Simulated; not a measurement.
# The substitutional impurity Cd_Zn in ZnO (P6_3mc) at charge +1, part 2 of 2

Wanted: the geometry of Cd_Zn at charge +1 in ZnO (P6_3mc), and the states that it brings. We take a cell of 72 host atoms with 1 Zn taken out and 1 Cd put in.

Plane-wave PAW DFT, r2SCAN; relaxation and single points of a defect supercell at fixed charge in a uniform background.

So far: The starting structure; Geometry, r2SCAN.

## 2. Geometry, r2SCAN (continued)

Level of this step: plane-wave PAW DFT, r2SCAN; relaxation of all atoms of a defect supercell at fixed charge in a uniform background; PAW set soft_1.

The steps of the relaxation:

| step | energy less that of the first step (eV) | largest force component (eV/Å) |
| --- | --- | --- |
| 1 | 0.0000 | 3.9165 |
| 2 | -1.5158 | 1.4567 |
| 3 | -2.0874 | 0.1123 |
| 4 | -2.0956 | 0.0151 |
| 5 | -2.0956 | 0.0154 |

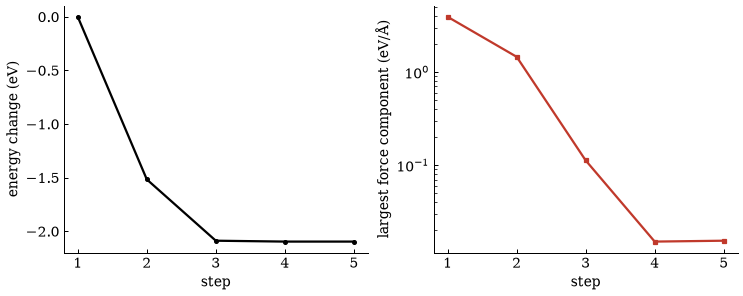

Energy and largest force along the relaxation.

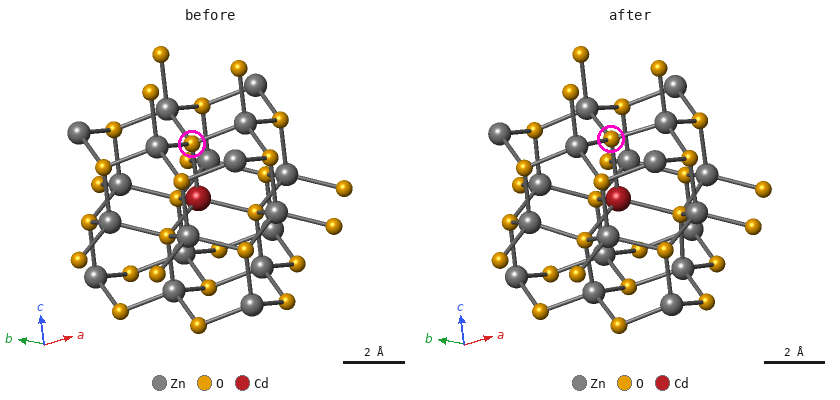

Before and after: the atoms that start within 5 Å of the centre. O40, which moves most, is ringed if it is among them.

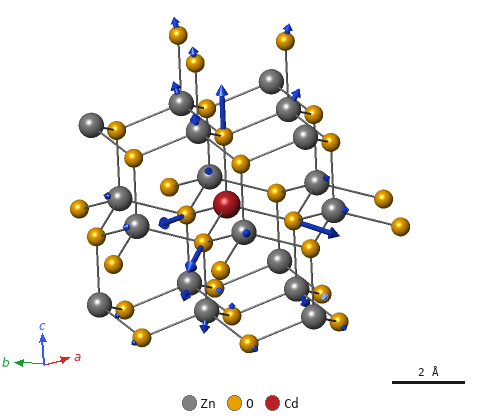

Displacements in the relaxation from the typed sites near the centre, exaggerated, the mean shift taken out; the longest in the cell stands for 0.20 Å.

The atoms that moved most (Å, from the sites as typed, ahead of the random displacement, the mean shift of all atoms taken out):

| atom | dx | dy | dz | length |
| --- | --- | --- | --- | --- |
| O40 | 0.001 | 0.001 | 0.199 | 0.199 |
| O11 | -0.147 | -0.087 | -0.070 | 0.185 |
| O35 | 0.146 | -0.085 | -0.071 | 0.183 |
| O43 | 0.000 | 0.169 | -0.069 | 0.182 |
| Zn33 | 0.026 | -0.015 | -0.053 | 0.061 |
| Zn45 | 0.001 | 0.030 | 0.052 | 0.060 |
| Zn37 | 0.026 | -0.015 | 0.051 | 0.060 |
| Zn13 | -0.024 | -0.015 | 0.052 | 0.059 |

The largest force component ends at 0.0154 eV/Å, within the tolerance of 0.02 eV/Å. The energy fell by 2.10 eV, counted from the randomly displaced start.

Neighbours of Cd38 at the end:

| atom | distance (Å) |
| --- | --- |
| O11 | 2.154 |
| O35 | 2.154 |
| O43 | 2.154 |
| O40 | 2.175 |
| O36 | 3.210 |
| Zn13 | 3.262 |
| Zn37 | 3.264 |
| Zn14 | 3.265 |
| Zn30 | 3.265 |
| Zn9 | 3.265 |
| Zn45 | 3.265 |
| Zn46 | 3.266 |
| Zn62 | 3.266 |
| Zn41 | 3.266 |
| Zn6 | 3.267 |
| Zn70 | 3.267 |

## 3. Single point

Defect states can disperse in a cell of this size, so the energy is taken again at a 2×2×2 shifted mesh, on the relaxed structure. This run also reports how far each state near the gap is spread, and the spin density at the nuclei.

The sampling is now a 2×2×2 shifted mesh.

Input file qp1_M1.point/input.yaml:

```yaml
crystal:
  checkpoint: "../qp1_M1.relax.run"
  host: checkpoint
total_charge: 1
basis:
  ecutwfc: 500
  xc_grid: 2
hamiltonian:
  xc: r2scan
  pseudopotentials: { kind: paw, paw: { folder: soft_1 } }
kpoints:
  mp_grid: { grid: [2, 2, 2], shift: [0.5, 0.5, 0.5] }
magnetization:
  spin_polarized: true
  initial_magnetization: 1
  spin_locking: { lock_magnetization: hard }
scf:
  occupations: { method: fermi_dirac, width: 0.01 }
  max_iter: 100
output:
  forces: true
  eigenvalues: true
  charged_corrections:
    epsilon: [5.3, 5.3, 5.34]
    static_epsilon: [10.07, 10.07, 10.93]
    defect_position: [0.444444, 0.555556, 0.500209]
  eigenstates: { localisation: true }
  populations: true
  efg: {}
checkpoint:
  read: "../qp1_M1.relax.run"
  write: "../qp1_M1.point.run"
  compress: false
  write_wavefunctions: false
  write_every: 100000
```

Command:

```sh
$ dft run input.yaml --threads 4 --pin off --max-ram 15073MiB --backend cpu --events-out ev --progress --plain --runs-dir out
```

Numbers of over 12 decimals in the logs are rounded to 6 here.

Log:

```text
[...]
crystal.checkpoint: the structure is that of <dir>, a `relax` run, at its step 5: its result, under r2scan at a charge of 1 e; 72 atoms read, 0 with a starting moment; crystal.structure_sha256 for this input is
Cd: output.efg is read without spin–orbit coupling, which moves field gradients at and beside such atoms by some per cent and up to a factor of two; PAW files take it under magnetization.noncollinear and magnetization.spin_orbit
[...]
Crystal: 72 atoms, lattice volume = 850.248 Å³
Basis set: ecut = 500 eV, 21561 PW (Γ), exchange–correlation on 144×144×160 points (8 copies of the dense FFT grid, shifted against one another)
Bands: 400, of which v1, the nominal top of the filled ones, is band 328 counted from 1 (327 counted from 0)
Symmetry: 1 space group operations
[...]
k-points: 4 of 8 (time reversal used)
[...]
Stability of the state it starts from, as read at its close in the collinear treatment: not read, because the mixer in use, unlike msr1, does not test its closes by its own steps (another_mixer); its run was given moments
Starting moments: Σ|m| = 1 μB on 72 of 72 sites; this step starts from the density that it was given
[...]
SCF iter  11: F=-145165.977604 eV  HF=-145165.977604 eV  |F-HF|=1.22e-9  |Δ(HF+E_count)|=   6.82e-8  Δρ=8.23e-7 (↑6.99e-7 ↓8.23e-7)  dr2=1.23e-8  dr2_τ=1.13e-10  dr2_m=1.80e-10  M=1.000 μB ∫|m|=1.225 μB  ethr=8.31e-12  ⟨swp⟩=3.0  Hψ=8154  notcnv=0
SCF 1 converged in 11 iterations: F = -145165.977604 eV  dr2 = 1.23e-8
[...]
this state was not tested for a lower state beside it, because the mixer in use, unlike msr1, does not test its closes by its own steps (another_mixer; see scf.mixing.algorithm and scf.lower_state_search)
SCF converged after 11 iterations
Magnetization: 1.0000 μB (328.0000 up, 327.0000 down)
Absolute magnetization: 1.2313 μB (∫|ρ↑−ρ↓|, with the PAW one-centre terms)
[...]
Per-site moments (μB) at R_I (Å): [(0.00807307, 0.810109), (0.00754076, 0.811016), (0.021525, 0.811588), [... 69 left out ...]
Free energy (F): -145165.977604 eV
[...]
Internal energy: -145165.973254 eV  (E = F + TS)
E sigma→0 (E₀):  -145165.975429 eV
Entropy (-TS):   -0.004350 eV (-0.060 meV/atom)
Fermi energy:    6.966118 (↑ 8.043341, ↓ 6.940179) eV
[...]
--- Forces (eV/Å), atoms counted from 1 ---
  atom   1  Zn     0.01572711     0.00301761     0.01298476
  atom   2  Zn    -0.00113002     0.00697276     0.00483557
  [... 8 atoms left out ...]
  atom  11  O     -0.00216777    -0.00365767    -0.01376655
  [... 18 atoms left out ...]
  atom  30  Zn     0.00548132     0.00824992     0.00422481
  [... 4 atoms left out ...]
  atom  35  O      0.00653008    -0.00458666    -0.01360993
  atom  36  O     -0.01281736     0.00096307    -0.01219921
  atom  37  Zn     0.00504089    -0.00145753     0.00447942
  atom  38  Cd     0.00083189     0.00187785     0.01644492
  [... 1 atom left out ...]
  atom  40  O     -0.00584719    -0.00355449     0.00210475
  [... 2 atoms left out ...]
  atom  43  O      0.00551436     0.00553712    -0.01437818
  [... 18 atoms left out ...]
  atom  62  Zn    -0.00377962    -0.00089402    -0.00119825
  [... 7 atoms left out ...]
  atom  70  Zn    -0.01139601    -0.00123817     0.00041200
  [... 2 atoms left out ...]
  max |Σ_I F_I| component: 3.16e-2 eV/Å
--- PAW observables at the nuclei: V_zz in 10²¹ V/m², potentials from the cell's mean, atoms counted from 1 ---
  [... 20 lines on atoms farther from the defect left out ...]
  atom  11  O  V_zz =    -0.840681   η = 0.4000   by run symmetry: allowed
            electrostatic potential = -624.158316 V   contact ρ = 2155.625400 e/Å³   contact ρ_s (e/Å³): all electrons +0.027231, valence +0.078039
  [... 36 lines on atoms farther from the defect left out ...]
  atom  30  Zn V_zz =    -1.087504   η = 0.5366   by run symmetry: allowed
[...]
atom  35  O  V_zz =    -1.056059   η = 0.4889   by run symmetry: allowed
[...]
atom  36  O  V_zz =    -0.727394   η = 0.4379   by run symmetry: allowed
[...]
atom  37  Zn V_zz =    -0.985924   η = 0.5874   by run symmetry: allowed
[...]
atom  38  Cd V_zz =    +1.053266   η = 0.0947   by run symmetry: allowed
[...]
atom  40  O  V_zz =    -1.172571   η = 0.1665   by run symmetry: allowed
[...]
atom  43  O  V_zz =    -0.848390   η = 0.3930   by run symmetry: allowed
[...]
atom  62  Zn V_zz =    -1.078831   η = 0.5689   by run symmetry: allowed
[...]
atom  70  Zn V_zz =    -1.070322   η = 0.3282   by run symmetry: allowed
[...]
F Makov-Payne    = n/a  (the rows are of the electrons' constant alone; dft place-levels tells what screens the charge)
[...]
--- Band table (eV; the first three rows and the last of 8) ---
[...]
[... further k-points left out ...]
--- Löwdin populations: 72 sites ---
  site symbol       q [e]    m [muB]
     0     Zn     10.5078     0.0040
     1     Zn     10.5083     0.0038
  [... 8 atoms left out ...]
    10      O      7.2880     0.0305
  [... 18 atoms left out ...]
    29     Zn     10.5060     0.0048
  [... 4 atoms left out ...]
    34      O      7.2884     0.0293
    35      O      7.2931     0.0279
    36     Zn     10.5103     0.0036
    37     Cd     18.5549     0.0013
  [... 1 atom left out ...]
    39      O      7.2884     0.0232
  [... 2 atoms left out ...]
    42      O      7.2881     0.0305
  [... 18 atoms left out ...]
    61     Zn     10.5060     0.0048
  [... 7 atoms left out ...]
    69     Zn     10.5062     0.0049
  [... 2 atoms left out ...]
  spilling = 0.008998 (of n_electrons = 655.000000)
```

The job ended after 9.7 min (4 threads of Arm Neoverse V1, shared host; peak memory 8.4 GiB; 36 min of CPU time).

Under r2SCAN at a 2×2×2 shifted mesh the largest force component on this structure is 0.02 eV/Å.

States next to the filling edge at the first k-point, on the run's own zero (eigenstates.tsv). The participation number counts the atoms that a state is spread over, of 72; bands count from 0.

| spin | band | energy (eV) | occupation | participation | largest share on | share |
| --- | --- | --- | --- | --- | --- | --- |
| down | 322 | 6.665 | 1.00 | 59.2 | O60 | 0.03 |
| down | 323 | 6.676 | 1.00 | 53.6 | O44 | 0.04 |
| down | 324 | 6.699 | 1.00 | 56.3 | O35 | 0.04 |
| down | 325 | 6.728 | 1.00 | 56.4 | O51 | 0.04 |
| down | 326 | 6.842 | 1.00 | 63.0 | O12 | 0.02 |
| down | 327 | 6.923 | 0.84 | 61.6 | O35 | 0.03 |
| down | 328 | 9.703 | 0.00 | 69.3 | Cd38 | 0.03 |
| down | 329 | 10.526 | 0.00 | 52.1 | Cd38 | 0.06 |
| down | 330 | 10.632 | 0.00 | 59.5 | Zn29 | 0.03 |
| down | 331 | 10.878 | 0.00 | 68.3 | O36 | 0.02 |
| down | 332 | 11.464 | 0.00 | 54.6 | Cd38 | 0.04 |
| up | 322 | 6.628 | 1.00 | 54.7 | O39 | 0.03 |
| up | 323 | 6.639 | 1.00 | 52.9 | O44 | 0.04 |
| up | 324 | 6.657 | 1.00 | 55.9 | O35 | 0.04 |
| up | 325 | 6.682 | 1.00 | 57.3 | O51 | 0.03 |
| up | 326 | 6.804 | 1.00 | 63.1 | O12 | 0.02 |
| up | 327 | 6.883 | 1.00 | 62.5 | O27 | 0.03 |
| up | 328 | 9.681 | 0.00 | 69.3 | Cd38 | 0.03 |
| up | 329 | 10.505 | 0.00 | 52.0 | Cd38 | 0.06 |
| up | 330 | 10.612 | 0.00 | 59.4 | Zn29 | 0.03 |
| up | 331 | 10.858 | 0.00 | 68.4 | O36 | 0.02 |
| up | 332 | 11.445 | 0.00 | 54.6 | Cd38 | 0.04 |

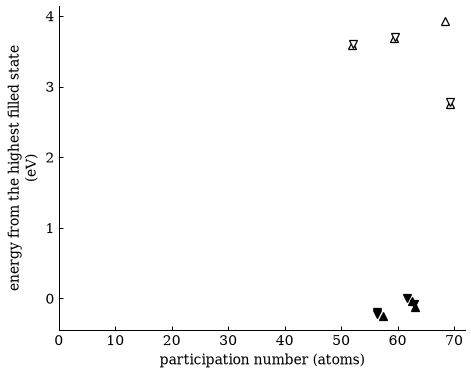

States next to the filling edge at the first k-point: energy against spread. Filled marks are occupied, open marks empty; triangles up and down are the spins.

Valence electrons by atom (Löwdin), nearest atoms first, with the excess over far atoms of the same element, which can also hold differences between inequivalent host sites (the log counts sites from 0):

| atom | distance from the centre (Å) | electrons | excess |
| --- | --- | --- | --- |
| Cd38 | 0.01 | 18.555 | - |
| O35 | 2.15 | 7.288 | -0.013 |
| O43 | 2.16 | 7.288 | -0.013 |
| O11 | 2.16 | 7.288 | -0.013 |
| O40 | 2.18 | 7.288 | -0.013 |
| O36 | 3.21 | 7.293 | -0.008 |
| Zn62 | 3.26 | 10.506 | -0.003 |
| Zn30 | 3.26 | 10.506 | -0.003 |

The atoms' spheres hold 1.05 of the 1 μB, none over 0.03 μB.

Contact couplings A = (2/3) μ0 ge μB gN μN ρs / (2S h), for each element's most abundant magnetic isotope:

| atom | isotope | distance from the centre (Å) | contact spin density (e/Å³) | A (MHz) |
| --- | --- | --- | --- | --- |
| Cd38 | 111Cd | 0.01 | -0.351 | 49.6 |
| Zn6 | 67Zn | 3.27 | -0.162 | -6.7 |
| Zn70 | 67Zn | 3.26 | -0.162 | -6.7 |
| Zn46 | 67Zn | 3.27 | -0.161 | -6.7 |
| Zn14 | 67Zn | 3.27 | -0.161 | -6.7 |
| Zn54 | 67Zn | 5.60 | -0.160 | -6.6 |
| Zn41 | 67Zn | 3.27 | -0.159 | -6.6 |
| Zn9 | 67Zn | 3.27 | -0.159 | -6.6 |
| Zn30 | 67Zn | 3.26 | -0.157 | -6.5 |
| Zn62 | 67Zn | 3.26 | -0.157 | -6.5 |

From the caveats of place-levels on the r2SCAN run of this state at a 2×2×2 shifted mesh, each cut to its opening words:

- charge +1 (1 μB): it parts from the run at its places by a charge that spreads by about 4 Å along one vector (1.5 Å or more is wide), by its potential at epsilon [5.3, 5.3, [...]
- charge +1 (1 μB): a band-filling correction moves a carrier to the host's band edge, which changes its energy by -0.187 eV
- charge +1 (1 μB): its displacements don't fall off away from the defect: farther atoms stand 0.014 Å off the host's places
- charge +1 (1 μB): its moments are held at its close (magnetization.spin_locking), by a field of 0.026 eV a Bohr magneton, and its energy and levels are of the state that this [...]
- charge +1 (1 μB): flagged: stability check not made

## 4. Outcome

| Item | Value |
| --- | --- |
| charge | +1 |
| total moment | 1.00 μB, locked in the input |
| energy gained in the first finished relaxation of this state as set up | 2.10 eV, from the randomly displaced start |
| largest displacement from the ideal sites | 0.20 Å |
| neighbours of Cd38 | O 2.15, O 2.15, O 2.15, O 2.18, O 3.21, Zn 3.26, Zn 3.26, Zn 3.26, Zn 3.26, Zn 3.26, Zn 3.26, Zn 3.27, Zn 3.27, Zn 3.27 Å |
| move of Cd38 off its site | 0.00 Å |
| states at the filling edge | filled in part |

In words: At charge +1 the cell relaxes by 2.10 eV from its start (a figure that depends in part on that start) in its first finished relaxation; after the last one (r2SCAN) atoms stand up to 0.20 Å from the ideal sites. place-levels (r2SCAN) holds charge +1 at 1 μB, and puts (+1/0) at 0.00 eV (with band filling) above the valence top, with a gap of 1.23 eV. The energy fell by 2.096 eV from the randomly displaced start; against the sites as typed, O40 ends farthest off, by 0.20 Å, once the mean shift is taken out. Against a neutral run at the same places, place-levels reads the difference in charge as wide (3.99 Å where it is widest against the cell, wide from 1.46 Å); the carrier so read can be that of either run. Under r2SCAN at a 2×2×2 shifted mesh, some levels at the filling edge are filled in part, under a smearing of 0.01 eV. Under r2SCAN at a 2×2×2 shifted mesh, the place-levels run that reads this state adds a band-filling term of -0.19 eV, which it does where it finds carriers beyond a band edge of the host. Under r2SCAN the spin or a carrier reads as spread out; as far as it is, those hyperfine couplings shrink as the cell grows and aren't those of a centre alone. Keep in mind: r2SCAN makes the gap too small and tends to spread out bound carriers; spin–orbit coupling, which can matter with heavy atoms, is left out.

[Logs are printed without paths, hosts, clocks, repeated set-up lines and the standing remarks that a program may print on its own settings, such as how far it seeks lower states.]

[Hosts, paths, dates, database ids (printed as entryN), source tags and the programs' standing remarks are cut or masked in the printed files.]

[A defect's name tells the site on which it was built; relaxed atoms can leave that site.]

[For some hosts the program warned that the k-mesh of the response run may be too coarse for force constants and the static dielectric constant; such warnings are not shown here.]
